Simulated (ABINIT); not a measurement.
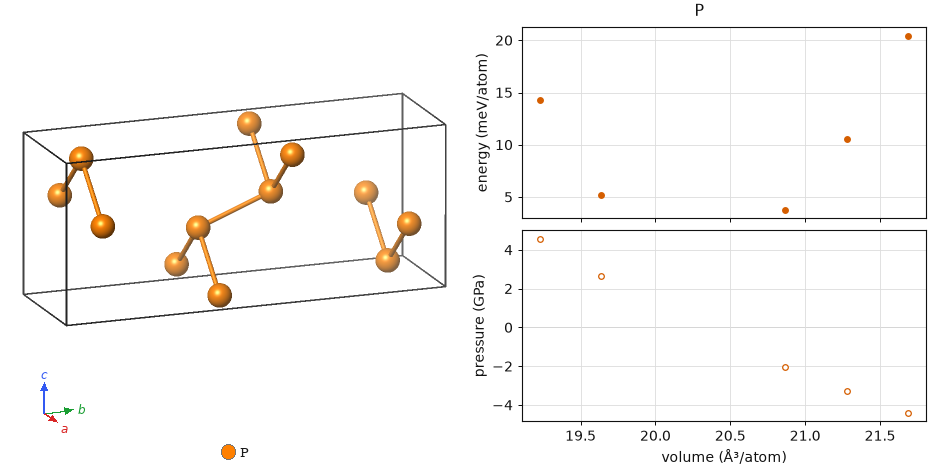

The figure shows the energy and pressure against volume for P, space group Cmce (No. 64). The conventional cell is drawn beside the plot.

Cell as given: a = 5.708 Å, b = 5.708 Å, c = 4.544 Å, α = 90.00°, β = 90.00°, γ = 146.44°; 4 atoms.

Method: plane-wave DFT, no spin polarisation; energies at scaled volumes of the given cell, shape and fractions fixed, counted from the fit's minimum, third-order Birch-Murnaghan fit (ABINIT 10.8.3). Level: PBEsol.

```tsv
setting	value
k mesh	8×8×6
occupations	Fermi–Dirac
smearing width	0.05 eV
potentials	PseudoDojo NC SR PBEsol v0.4.1 standard
wave cutoff	598.7 eV
```

The points at volume 20.05 Å³/atom and 20.46 Å³/atom are left out of the plot. What values does the calculation give there?

```tsv
volume (Å³/atom)	energy (meV/atom)	pressure (GPa)
20.05	0.66	0.91
20.46	0.35	-0.64
```

Keep in mind: pressures at fixed basis lie under the slope of the energies; shape and atomic fractions are frozen while scaling, which makes layered, chain and framework solids too stiff.

Time and hardware: the PBEsol equation of state behind this (4 atoms in its input) needed 3.5 min on 4 MPI ranks of Arm Neoverse V1. Launch command: `mpirun --bind-to none -np 4 abinit run.abi > log 2>&1`. The host was shared with other jobs.
